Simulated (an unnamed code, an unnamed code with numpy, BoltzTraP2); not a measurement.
# CdF2: band edges, effective masses and transport, part 3 of 3

Aim: where do the bands of CdF2 have their extrema, how heavy are electrons and holes, and what Seebeck coefficient follows?

unnamed code; DFT LDA, scalar-relativistic, plane waves, PAW.

So far, gap on the ground-state mesh (eV): step 2 (a first look on a coarse mesh) 2.83; step 3 (relaxing cell and atoms, k-mesh 8×8×8, smearing width 0.02 eV) 2.99; step 8 (k-mesh 8×8×8, smearing width 0.01 eV, other band count) 2.99. Also hole density-of-states mass at 300 K (m_e): step 9 (Boltzmann transport at constant relaxation time) 11.1.

### Step 10. BoltzTraP2

A public code on the same bands checks the own sums.

This step: DFT LDA, scalar-relativistic, plane waves, PAW; rigid bands, constant relaxation time (BoltzTraP2 26.3.1).

Command:

```bash
btp2 -vv -n 2 interpolate -m 5 -e -0.2 -E 0.2 boltztrap.boltztrap
btp2 -vv -n 2 integrate interpolation.bt2 200:900:200
```

Numbers of over 12 decimals in the logs are rounded to 6 here.

The program printed:

```text
[... loader messages cut ...]
INFO    │ successfully loaded a VASP calculation
INFO    │ Fermi energy: 0.305237
INFO    │ Number of independent second-order linear response tensors: 1
INFO    │ Nvalence (before BANDANA) = 34.0
INFO    │ BANDANA output
INFO    │ 10 0.087208 0.105274 True
INFO    │ 11 0.114793 0.207802 True
INFO    │ 12 0.127765 0.207802 True
INFO    │ 13 0.134192 0.207802 True
INFO    │ 14 0.172776 0.235335 True
INFO    │ 15 0.222958 0.246662 True
INFO    │ 16 0.234744 0.250159 True
INFO    │ 17 0.360222 0.552868 True
INFO    │ Nvalence (after BANDANA chops off low and high lying bands) = 14.0
INFO    │ there are 195 irreducible k points in the input
INFO    │ 975 irreducible k points have been requested
INFO    │ 48 unique rotations
INFO    │ 46800 total k points in the sphere
INFO    │ 1174 irreducible k points have been generated
INFO    │ the interpolation took 0.296 s
INFO    │ about to save the results to <dir>
INFO    │ saving the results took 0.0689 s
INFO    │ successfully loaded a BT2 calculation
INFO    │ Fermi energy: 0.305237
INFO    │ sucessfully loaded interpolation.bt2
INFO    │ rebuilding the bands took 0.529 s
INFO    │ computing the DOS took 0.424 s
INFO    │ smoothing the DOS took 0.000865 s
INFO    │ Temperatures: [200. 400. 600. 800.]
INFO    │ Fermi level from DFT: 0.305237
INFO    │ Refined Fermi level: 0.305289
INFO    │ Intrinsic chemical potential for each T: [0.30528927 0.30528927 0.30528927 0.30528927]
INFO    │ Chemical potentials: [0.10979791 0.1101145  0.11043108 ... 0.5289567  0.52927329 0.52958987]
INFO    │ computing the FD moments took 0.639 s
INFO    │ trace output file: interpolation.trace
INFO    │ conductivity/seebeck output file: interpolation.condtens
INFO    │ Hall coefficient output file: interpolation.halltens
INFO    │ JSON output file: interpolation.btj
```

Wall time 5.8 s (2 threads of Arm Neoverse V2, shared host); peak memory 0.53 GiB.

Resolved: 1.6 or more steps of the interpolation mesh to the thermal or Fermi wavevector, and some 400 points in the thermal shell; interpolated between the rows of .condtens and .halltens to the stated doping; x, y and z agree. Transport, by row, the first 40 of 48 rows:

```csv
T (K),"doping (cm^-3, + holes)",mu - E_VBM (eV),S x (uV/K),sigma/tau x (1/(Ω m s)),kappa_e/tau x (W/(m K s)),"R_H xyz, B along z (cm³/C)",resolved by the mesh
200,-1.00e21,3.839,-24.3,5.61e19,2.87e14,-0.0063,no
200,-3.00e20,3.403,-25.4,2.05e19,9.22e13,-0.0199,no
200,-1.00e20,3.196,-40.3,7.75e18,2.80e13,-0.0566,no
200,-3.00e19,3.084,-85.9,2.24e18,9.91e12,-0.203,no
200,-1.00e19,3.033,-144,7.63e17,2.94e12,-0.608,no
200,-1.00e18,2.975,-314.6,7.22e16,3.03e11,-6.49,no
200,1.00e18,0.1068,747.2,9.61e15,3.55e10,5.44,yes
200,1.00e19,0.067,549,9.61e16,3.57e11,0.544,yes
200,3.00e19,0.0478,454.8,2.88e17,1.07e12,0.181,yes
200,1.00e20,0.0261,352.5,9.59e17,3.58e12,0.0543,yes
200,3.00e20,0.0048,261.6,2.86e18,1.08e13,0.018,yes
200,1.00e21,-0.0239,169.5,9.36e18,3.65e13,0.00533,yes
400,-1.00e21,3.835,-22,5.69e19,5.48e14,-0.00621,yes
400,-3.00e20,3.399,-37.7,1.97e19,1.85e14,-0.0207,no
400,-1.00e20,3.191,-69.5,7.00e18,6.24e13,-0.0624,no
400,-3.00e19,3.073,-132.8,2.21e18,1.76e13,-0.204,no
400,-1.00e19,3.011,-215.1,7.44e17,5.56e12,-0.615,no
400,-1.00e18,2.919,-406.7,7.39e16,5.42e11,-6.23,no
400,1.00e18,0.2521,834.6,8.56e15,5.13e10,5.53,yes
400,1.00e19,0.1727,636.4,8.56e16,5.16e11,0.553,yes
400,3.00e19,0.1346,541.8,2.57e17,1.55e12,0.184,yes
400,1.00e20,0.0926,438.5,8.54e17,5.17e12,0.0553,yes
400,3.00e20,0.0533,344.8,2.55e18,1.55e13,0.0184,yes
400,1.00e21,0.0067,244.3,8.33e18,5.10e13,0.00554,yes
600,-1.00e21,3.832,-26.5,5.67e19,8.18e14,-0.00623,yes
600,-3.00e20,3.395,-52.9,1.95e19,2.72e14,-0.0208,yes
600,-1.00e20,3.183,-99.1,6.92e18,8.94e13,-0.0626,no
600,-3.00e19,3.055,-176.2,2.16e18,2.53e13,-0.207,no
600,-1.00e19,2.978,-262.9,7.28e17,8.11e12,-0.619,yes
600,-1.00e18,2.849,-457.6,7.30e16,7.94e11,-6.2,yes
600,1.00e18,0.4127,877.5,7.41e15,5.65e10,6.11,yes
600,1.00e19,0.2936,679.3,7.41e16,5.71e11,0.61,yes
600,3.00e19,0.2367,584.7,2.22e17,1.72e12,0.203,yes
600,1.00e20,0.174,481.1,7.39e17,5.72e12,0.0611,yes
600,3.00e20,0.1161,386.8,2.21e18,1.71e13,0.0204,yes
600,1.00e21,0.0499,284.3,7.23e18,5.67e13,0.00619,yes
800,-1.00e21,3.829,-34,5.65e19,1.08e15,-0.00624,yes
800,-3.00e20,3.388,-69.1,1.94e19,3.50e14,-0.0208,yes
800,-1.00e20,3.171,-125.2,6.86e18,1.14e14,-0.0626,yes
800,-3.00e19,3.03,-210,2.12e18,3.26e13,-0.208,yes
```

Where its mesh resolves the carriers it lies within 2 µV/K of the own sums, in the mean over directions.

### Step 11. Transport again, with the gap or the interpolation changed

Another number of star functions tests whether the interpolation has settled.

This step: DFT LDA, scalar-relativistic, plane waves, PAW (unnamed code with numpy post-processing).

Mean of the diagonal. Seebeck coefficient against n-type doping:

```csv
n-type doping (cm^-3),300 K (μV/K),600 K (μV/K),900 K (μV/K)
1.0e17,-565,-655,-708
1.0e18,-368,-457,-510
3.0e18,-275,-363,-416
1.0e19,-,-263,-314
3.0e19,-106,-177,-225
1.0e20,-52.3,-99,-137
3.0e20,-27.2,-52.2,-76.6
1.0e21,-14.4,-25.3,-
```

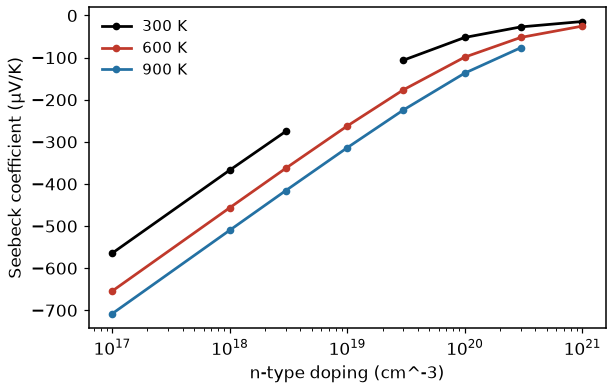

Seebeck coefficient against n-type doping.

Mean of the diagonal. Seebeck coefficient against p-type doping:

```csv
p-type doping (cm^-3),300 K (μV/K),600 K (μV/K),900 K (μV/K)
1.0e17,1000,1076,1118
1.0e18,801,878,919
3.0e18,706,783,825
1.0e19,603,679,721
3.0e19,508,585,626
1.0e20,405,481,523
3.0e20,312,387,428
1.0e21,214,284,325
```

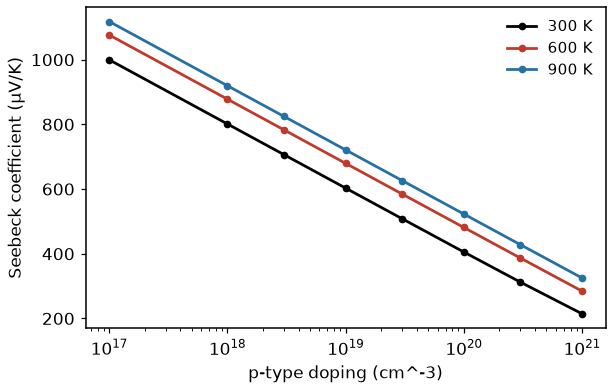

Seebeck coefficient, plotted against p-type doping.

Settings: bands on 18×18×18 points, 529 star functions (2 a point), sums on 81×81×81; no shift of the gap.

For p-type 1e18 cm⁻³ at 900 K the Seebeck coefficient goes from 919 to 919 µV/K.

### Step 12. Summary of results

* gap: 2.992 eV, indirect
* valence-band maximum: W
* conduction-band minimum: Γ
* electron masses (mₑ): 0.369, 0.369, 0.369
* hole masses (mₑ): 2.17, 2.17, 6.47
* hole valleys: 6
* Seebeck coefficient at 300 K, n-type 1e19 cm⁻³ (x, y, z): -180, -180, -180 µV/K
* Seebeck coefficient at 300 K, p-type 1e19 cm⁻³ (x, y, z): 603, 603, 603 µV/K

CdF2 has an indirect gap of 2.99 eV at this level, from W to Γ, with conductivity masses of 0.37 mₑ (from the curvature) for electrons and 2.8 mₑ for holes. The conduction valley is nearly isotropic. At 1e20 cm⁻³ and 300 K the power factor over τ is larger for holes, by a factor of 7.8; equal relaxation times are assumed, which favours heavy bands. BoltzTraP2 and the finer own interpolation differ by 0 µV/K in the median over 10 shared points, 1 at most. Between 1e17 and 1e18 cm⁻³ the Seebeck coefficient of holes falls by 198 µV/K, the (k/e) ln 10 = 198 µV/K a decade of a non-degenerate gas. Semilocal functionals usually give gaps that are too small, and light masses that are too light along with them. Spin–orbit coupling is left out, which can shift and split bands of the heavier elements. Heavy hole masses rest on level differences of a few meV, which the changing plane-wave count disturbs at this cutoff; they can be off by a quarter.

[Launcher and loader lines and one remark on files are left out of these logs.]

[Logs are printed without paths, hosts, clocks, repeated set-up lines and the standing remarks that a program may print on its own settings, such as how far it seeks lower states.]

[Hosts, paths, dates, database ids (printed as entryN), source tags and the programs' standing remarks are cut or masked in the printed files.]
